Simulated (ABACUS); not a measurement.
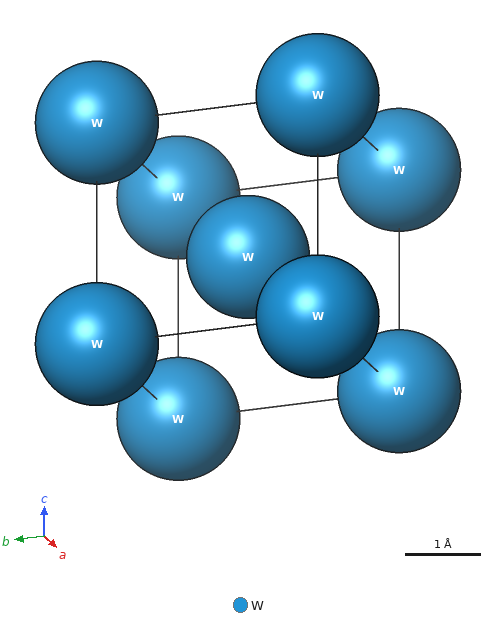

The structure as given in the input (spheres-only view of the cell 2 times as large as that of the calculation, set on its symmetry axes, seen at an oblique angle).

## Band-structure run of W

The run: band-structure run of W (Im-3m, 1 atom in the cell). Method and program: Kohn-Sham DFT of a periodic cell, r2SCAN, SG15 ONCV 1.2 PBE, no spin polarisation (ABACUS 3.10.1).

The structure derives from an entry of the Crystallography Open Database. It belongs to a series of runs on one base structure; here: bands on the converged density.

### The input
```
INPUT_PARAMETERS
suffix              W
calculation         nscf
basis_type          pw
pseudo_dir          ./
symmetry            -1
dft_functional      MGGA_X_R2SCAN+MGGA_C_R2SCAN
ecutwfc             86.0
pseudo_rcut         10
nspin               1
nbands              24
ks_solver           dav
smearing_method     fd
smearing_sigma      0.00367493
scf_thr             1e-08
scf_nmax            100
mixing_type         broyden
mixing_beta         0.7
mixing_tau          1
init_chg            file
pw_diag_thr         1e-07
out_band            1
kpar                4
```

### File STRU
```
ATOMIC_SPECIES
W 183.8400 W_ONCV_PBE-1.2.upf

LATTICE_CONSTANT
1.8897261246

LATTICE_VECTORS
-1.5823450000 1.5823450000 1.5823450000
1.5823450000 -1.5823450000 1.5823450000
1.5823450000 1.5823450000 -1.5823450000

ATOMIC_POSITIONS
Direct

W
0.0
1
0.0000000000 0.0000000000 0.0000000000 1 1 1
```

### File KPT
```
K_POINTS
8
Line
0.00000000 0.00000000 0.00000000 10 // G
0.50000000 -0.50000000 0.50000000 10 // H
0.00000000 0.00000000 0.50000000 10 // N
0.00000000 0.00000000 0.00000000 10 // G
0.25000000 0.25000000 0.25000000 10 // P
0.50000000 -0.50000000 0.50000000 1 // H
0.25000000 0.25000000 0.25000000 10 // P
0.00000000 0.00000000 0.50000000 1 // N
```

Machine: 4 threads of Intel Xeon @ 2.50GHz (Skylake/Cascade Lake), 16 GiB of memory available, shared host.

Launch command:
```bash
OMP_NUM_THREADS=1 mpirun -np 4 abacus > log
```

### What the program printed
```
ABACUS v3.10.1

               Atomic-orbital Based Ab-initio Computation at UStc

 ------------------------------------------------------------------------------------

 READING GENERAL INFORMATION
                           global_out_dir = OUT.W/
                           global_in_card = INPUT
                               pseudo_dir = ./
                              orbital_dir =
                                    DSIZE = 4
                                    GSIZE = 1

 READING UNITCELL INFORMATION
                                    ntype = 1
                  lattice constant (Bohr) = 1.88973
              lattice constant (Angstrom) = 1

 READING ATOM TYPE 1
                               atom label = W
                      L=0, number of zeta = 1
                      L=1, number of zeta = 1
                      L=2, number of zeta = 1
             number of atom for this type = 1

                        TOTAL ATOM NUMBER = 1
DIRECT COORDINATES
    atom                   x                   y                   z     mag                  vx                  vy                  vz
taud_W1            0.0000000000        0.0000000000        0.0000000000  0.0000        0.0000000000        0.0000000000        0.0000000000

                          Volume (Bohr^3) = 106.945
                             Volume (A^3) = 15.8476

 Lattice vectors: (Cartesian coordinate: in unit of a_0)
             -1.58234            +1.58234            +1.58234
             +1.58234            -1.58234            +1.58234
             +1.58234            +1.58234            -1.58234
 Reciprocal vectors: (Cartesian coordinate: in unit of 2 pi/a_0)
                   +0           +0.315987           +0.315987
            +0.315987                  +0           +0.315987
            +0.315987           +0.315987                  +0
 The esolver type has been set to : ksdft_pw

                PAO radial cut off (Bohr) = 10

 Read in pseudopotential file is W_ONCV_PBE-1.2.upf
                     pseudopotential type = NC
          exchange-correlation functional = PBE
                 nonlocal core correction = 0
                        valence electrons = 28
                                     lmax = 3
                           number of zeta = 0
                     number of projectors = 8
                           L of projector = 0
                           L of projector = 0
                           L of projector = 1
                           L of projector = 1
                           L of projector = 2
                           L of projector = 2
                           L of projector = 3
                           L of projector = 3
 XC functional updated to : MGGA_X_R2SCAN+MGGA_C_R2SCAN
          exchange-correlation functional = MGGA_X_R2SCAN+MGGA_C_R2SCAN
     initial pseudo atomic orbital number = 0

 SETUP THE ELECTRONS NUMBER
             electron number of element W = 28
       total electron number of element W = 28
            AUTOSET number of electrons:  = 28
                           occupied bands = 14
                                   NBANDS = 24
                                   NLOCAL = 9

%%%%%%%%%%%%%%%%%%%%%%%%%%%%%%%%%%%%%%%%%%%%%%%%%%%%%%%%%%%%%%%%%%%%%%%%%%%%%%%%%%%%%%%%%%%%%%%%%%%%%%%%%%
 Warning: the number of valence electrons in pseudopotential > 6 for W: [Xe] 4f14 5d4 6s2
 Pseudopotentials with additional electrons can yield (more) accurate outcomes, but may be less efficient.
 If you're confident that your chosen pseudopotential is appropriate, you can safely ignore this warning.
%%%%%%%%%%%%%%%%%%%%%%%%%%%%%%%%%%%%%%%%%%%%%%%%%%%%%%%%%%%%%%%%%%%%%%%%%%%%%%%%%%%%%%%%%%%%%%%%%%%%%%%%%%

 SETUP THE PLANE WAVE BASIS
 energy cutoff for charge/potential (unit:Ry) = 344
            fft grid for charge/potential = [ 32, 32, 32 ]
                        fft grid division = [ 1, 1, 1 ]
        big fft grid for charge/potential = [ 32, 32, 32 ]
                                     nbxx = 32768
                                     nrxx = 32768

 SETUP PLANE WAVES FOR CHARGE/POTENTIAL
                    number of plane waves = 11489
                         number of sticks = 693

 PARALLEL PW FOR CHARGE/POTENTIAL
     PROC   COLUMNS(POT)             PW
        1            693          11489
 --------------- sum -------------------
        1            693          11489
                            number of |g| = 145
                                  max |g| = 30.9528
                                  min |g| = 0

----------- Double Check Mixing Parameters Begin ------------
mixing_type: broyden
mixing_beta: 0.7
mixing_gg0: 1
mixing_gg0_min: 0.1
mixing_ndim: 8
----------- Double Check Mixing Parameters End ------------

 SETUP K-POINTS
                                    nspin = 1
                                   nkstot = 62
K-POINTS DIRECT COORDINATES
 KPOINTS    DIRECT_X    DIRECT_Y    DIRECT_Z  WEIGHT
       1  0.00000000  0.00000000  0.00000000  1.0000
       2  0.05000000 -0.05000000  0.05000000  1.0000
       3  0.10000000 -0.10000000  0.10000000  1.0000
       4  0.15000000 -0.15000000  0.15000000  1.0000
       5  0.20000000 -0.20000000  0.20000000  1.0000
       6  0.25000000 -0.25000000  0.25000000  1.0000
       7  0.30000000 -0.30000000  0.30000000  1.0000
       8  0.35000000 -0.35000000  0.35000000  1.0000
       9  0.40000000 -0.40000000  0.40000000  1.0000
      10  0.45000000 -0.45000000  0.45000000  1.0000
      11  0.50000000 -0.50000000  0.50000000  1.0000
      12  0.45000000 -0.45000000  0.50000000  1.0000
      13  0.40000000 -0.40000000  0.50000000  1.0000
      14  0.35000000 -0.35000000  0.50000000  1.0000
      15  0.30000000 -0.30000000  0.50000000  1.0000
      16  0.25000000 -0.25000000  0.50000000  1.0000
      17  0.20000000 -0.20000000  0.50000000  1.0000
      18  0.15000000 -0.15000000  0.50000000  1.0000
      19  0.10000000 -0.10000000  0.50000000  1.0000
      20  0.05000000 -0.05000000  0.50000000  1.0000
      21  0.00000000  0.00000000  0.50000000  1.0000
      22  0.00000000  0.00000000  0.45000000  1.0000
      23  0.00000000  0.00000000  0.40000000  1.0000
      24  0.00000000  0.00000000  0.35000000  1.0000
      25  0.00000000  0.00000000  0.30000000  1.0000
      26  0.00000000  0.00000000  0.25000000  1.0000
      27  0.00000000  0.00000000  0.20000000  1.0000
      28  0.00000000  0.00000000  0.15000000  1.0000
      29  0.00000000  0.00000000  0.10000000  1.0000
      30  0.00000000  0.00000000  0.05000000  1.0000
[... 32 further k points ...]

           k-point number in this process = 16
       minimum distributed K point number = 15

[... K-POINTS CARTESIAN COORDINATES: 16 rows ...]

[... K-POINTS DIRECT COORDINATES: 16 rows ...]

 SETUP PLANE WAVES FOR WAVE FUNCTIONS
     energy cutoff for wavefunc (unit:Ry) = 86
              fft grid for wave functions = [ 32, 32, 32 ]
                    number of plane waves = 1985
                         number of sticks = 217

 PARALLEL PW FOR WAVE FUNCTIONS
     PROC   COLUMNS(POT)             PW
        1            217           1985
 --------------- sum -------------------
        1            217           1985

 SETUP NONLOCAL PSEUDOPOTENTIALS IN PLANE WAVE BASIS
 W non-local projectors:
 projector 1 L=0
 projector 2 L=0
 projector 3 L=1
 projector 4 L=1
 projector 5 L=2
 projector 6 L=2
 projector 7 L=3
 projector 8 L=3
      TOTAL NUMBER OF NONLOCAL PROJECTORS = 32

 Init Non-Local PseudoPotential table :
 Init Non-Local-Pseudopotential done.

                                     npwx = 1464

 -------------------------------------------
 NONSELF-CONSISTENT
 -------------------------------------------
                                 init_chg = file
 try to read charge from file
 Read in the charge density: OUT.W//W-CHARGE-DENSITY.restart
 try to read kinetic energy density from file
 Read in the kinetic energy density: OUT.W//W-TAU-DENSITY.restart

 PW ALGORITHM --------------- ION=   1  ELEC=   1--------------------------------
 k(1/62) Iter steps (avg)=11 threshold=1e-07
 k(2/62) Iter steps (avg)=18 threshold=1e-07
 k(3/62) Iter steps (avg)=13 threshold=1e-07
 k(4/62) Iter steps (avg)=12 threshold=1e-07
 k(5/62) Iter steps (avg)=25 threshold=1e-07
 k(6/62) Iter steps (avg)=21 threshold=1e-07
 k(7/62) Iter steps (avg)=12 threshold=1e-07
 k(8/62) Iter steps (avg)=16 threshold=1e-07
 k(9/62) Iter steps (avg)=17 threshold=1e-07
 k(10/62) Iter steps (avg)=15 threshold=1e-07
 k(11/62) Iter steps (avg)=13 threshold=1e-07
 k(12/62) Iter steps (avg)=30 threshold=1e-07
 k(13/62) Iter steps (avg)=21 threshold=1e-07
 k(14/62) Iter steps (avg)=17 threshold=1e-07
 k(15/62) Iter steps (avg)=12 threshold=1e-07
 k(16/62) Iter steps (avg)=12 threshold=1e-07
[... levels at 16 k points of this process ...]

 Density error is 0.00000000000
                          Error Threshold = 1.00000000000e-07
----------------------------------------------------------
     Energy           Rydberg                 eV
----------------------------------------------------------
 E_KohnSham     -542.8360053819      -7385.6627527521
 E_KS(sigma->0) -542.8357935332      -7385.6598704035
 E_Harris       -542.8360053819      -7385.6627527521
 E_band         13.2939910911        180.8740280002
 E_one_elec     -119.2602769550      -1622.6193116466
 E_Hartree      95.0412723662        1293.1028493497
 E_xc           -41.5313855530       -565.0634893563
 E_Ewald        -477.0851915427      -6491.0770364017
 E_entropy(-TS) -0.0004236973        -0.0057646971
 E_descf        0.0000000000         0.0000000000
 E_exx          0.0000000000         0.0000000000
 E_Fermi        2.5838094202         35.1545306607
----------------------------------------------------------

 charge density convergence is achieved
 final etot is -7385.6627528 eV
 EFERMI = 35.154530661 eV

 STATE ENERGY(eV) AND OCCUPATIONS    NSPIN == 1
 1/16 kpoint (Cartesian) = 0.0000 0.0000 0.0000 (1433 pws)
       1       -41.2008      0.0322581
       2       -4.43093      0.0322581
       3       -4.43093      0.0322581
       4       -4.43093      0.0322581
       5        7.47963      0.0322581
       6        7.47963      0.0322581
       7        7.47963      0.0322581
       8        7.49349      0.0322581
       9        7.49349      0.0322581
      10        7.49349      0.0322581
      11        7.59586      0.0322581
      12        25.1933      0.0322581
      13        33.5842      0.0322581
      14        33.5842      0.0322581
      15        33.5842      0.0322581
      16        37.0659    8.06764e-19
      17        37.0659    8.06764e-19
      18        50.5524        0.00000
      19        50.5524        0.00000
      20        50.5524        0.00000
      21        62.5188        0.00000
      22        62.5188        0.00000
      23        66.4417        0.00000
      24        66.4417        0.00000

 2/16 kpoint (Cartesian) = 0.0000 0.031599 0.0000 (1457 pws)
       1       -41.1940      0.0322581
       2       -4.47707      0.0322581
       3       -4.45177      0.0322581
       4       -4.45177      0.0322581
       5        7.48091      0.0322581
       6        7.48161      0.0322581
       7        7.48161      0.0322581
       8        7.49151      0.0322581
       9        7.49276      0.0322581
      10        7.49276      0.0322581
      11        7.59281      0.0322581
      12        25.4406      0.0322581
      13        33.5613      0.0322581
      14        33.5613      0.0322581
      15        33.6978      0.0322581
      16        36.7085    1.02475e-15
      17        37.1912    6.58119e-20
      18        50.8987        0.00000
      19        50.9612        0.00000
      20        50.9612        0.00000
      21        60.0838        0.00000
      22        62.9074        0.00000
      23        66.1123        0.00000
      24        66.1123        0.00000

 3/16 kpoint (Cartesian) = 0.0000 0.063197 0.0000 (1453 pws)
       1       -41.1744      0.0322581
       2       -4.60298      0.0322581
       3       -4.51253      0.0322581
       4       -4.51253      0.0322581
       5        7.48470      0.0322581
       6        7.48604      0.0322581
       7        7.48679      0.0322581
       8        7.48679      0.0322581
       9        7.49108      0.0322581
      10        7.49108      0.0322581
      11        7.58407      0.0322581
      12        26.1499      0.0322581
      13        33.5317      0.0322581
      14        33.5317      0.0322581
      15        34.0346      0.0322581
      16        35.7775    1.25170e-07
      17        37.5338    6.95379e-23
      18        51.7789        0.00000
      19        52.1223        0.00000
      20        52.1223        0.00000
      21        56.4497        0.00000
      22        64.0848        0.00000
      23        64.9774        0.00000
      24        64.9774        0.00000

 4/16 kpoint (Cartesian) = 0.0000 0.094796 0.0000 (1445 pws)
       1       -41.1447      0.0322581
       2       -4.77655      0.0322581
       3       -4.60807      0.0322581
       4       -4.60807      0.0322581
       5        7.47838      0.0322581
       6        7.48632      0.0322581
       7        7.48632      0.0322581
       8        7.49085      0.0322581
       9        7.49657      0.0322581
      10        7.49657      0.0322581
      11        7.57070      0.0322581
      12        27.2229      0.0322581
      13        33.5859      0.0322581
      14        33.5859      0.0322581
      15        34.5482      0.0322579
      16        34.5813      0.0322577
      17        37.9798    9.30492e-27
      18        52.8915        0.00000
      19        53.2672        0.00000
      20        53.8212        0.00000
      21        53.8212        0.00000
      22        63.0612        0.00000
      23        63.0612        0.00000
      24        66.0580        0.00000

 5/16 kpoint (Cartesian) = 0.0000 0.12639 0.0000 (1445 pws)
       1       -41.1084      0.0322581
       2       -4.95853      0.0322581
       3       -4.72991      0.0322581
       4       -4.72991      0.0322581
       5        7.47022      0.0322581
       6        7.48192      0.0322581
       7        7.48192      0.0322581
       8        7.49903      0.0322581
       9        7.50654      0.0322581
      10        7.50654      0.0322581
      11        7.55429      0.0322581
      12        28.4847      0.0322581
      13        33.2467      0.0322581
      14        33.8197      0.0322581
      15        33.8197      0.0322581
      16        35.3143     0.00126998
      17        38.3266    9.04730e-30
      18        51.1063        0.00000
      19        54.0210        0.00000
      20        55.3971        0.00000
      21        55.3971        0.00000
      22        61.2430        0.00000
      23        61.2430        0.00000
      24        68.7813        0.00000

 6/16 kpoint (Cartesian) = 0.0000 0.15799 0.0000 (1437 pws)
       1       -41.0698      0.0322581
       2       -5.11528      0.0322581
       3       -4.86673      0.0322581
       4       -4.86673      0.0322581
       5        7.46328      0.0322581
       6        7.47682      0.0322581
       7        7.47682      0.0322581
       8        7.50868      0.0322581
       9        7.51686      0.0322581
      10        7.51686      0.0322581
      11        7.53665      0.0322581
      12        29.6423      0.0322581
      13        32.0148      0.0322581
      14        34.3048      0.0322581
      15        34.3048      0.0322581
      16        36.1960    2.90152e-11
      17        38.4597    6.31808e-31
      18        50.3713        0.00000
      19        54.8979        0.00000
      20        54.8979        0.00000
      21        55.0742        0.00000
      22        61.7173        0.00000
      23        61.7173        0.00000
      24        67.2106        0.00000

[... levels at 10 further k points ...]

 --------------------------------------------
 !FINAL_ETOT_IS -7385.662752752090 eV
 --------------------------------------------

 Output bands in file: OUT.W/BANDS_1.dat
```

### Standard output
```
ABACUS v3.10.1

               Atomic-orbital Based Ab-initio Computation at UStc

 dft_functional readin is: MGGA_X_R2SCAN+MGGA_C_R2SCAN
 dft_functional in pseudopot file is: PBE
 Please make sure this is what you need

%%%%%%%%%%%%%%%%%%%%%%%%%%%%%%%%%%%%%%%%%%%%%%%%%%%%%%%%%%%%%%%%%%%%%%%%%%%%%%%%%%%%%%%%%%%%%%%%%%%%%%%%%
 Warning: the number of valence electrons in pseudopotential > 6 for W: [Xe] 4f14 5d4 6s2
 Pseudopotentials with additional electrons can yield (more) accurate outcomes, but may be less efficient.
 If you're confident that your chosen pseudopotential is appropriate, you can safely ignore this warning.
%%%%%%%%%%%%%%%%%%%%%%%%%%%%%%%%%%%%%%%%%%%%%%%%%%%%%%%%%%%%%%%%%%%%%%%%%%%%%%%%%%%%%%%%%%%%%%%%%%%%%%%%%

 UNIFORM GRID DIM        : 32 * 32 * 32
 UNIFORM GRID DIM(BIG)   : 32 * 32 * 32
func,idMGGA_X_R2SCAN 497
func,idMGGA_C_R2SCAN 498
 ---------------------------------------------------------
 ---------------------------------------------------------
 SPIN    KPOINTS         PROCESSORS  THREADS
 1       62              4           4
 ---------------------------------------------------------
 Use plane wave basis
 ---------------------------------------------------------
 ELEMENT NATOM       XC
 W       1
 ---------------------------------------------------------
 Initial plane wave basis and FFT box
 ---------------------------------------------------------
 -------------------------------------------
 NONSELF-CONSISTENT :
 -------------------------------------------
 START CHARGE      : file
 ITER       ETOT/eV          EDIFF/eV         DRHO         DKIN     TIME/s
 DA1     -7.38566275e+03   0.00000000e+00   0.0000e+00   0.0000e+00   7.50
```

### Key numbers

```json
{"quantity": "outcome", "value": "converged"}
{"quantity": "space group (tolerance 0.01 Å)", "value": "Im-3m (229)"}
{"quantity": "electrons treated", "value": "28"}
{"quantity": "Fermi energy of the self-consistent step", "value": "34.631 eV"}
{"quantity": "wall time", "value": "7.9 s (CPU time 31 s)"}
{"quantity": "peak memory", "value": "0.36 GiB"}
```

### Remarks

Spin–orbit coupling is left out, which matters for W.
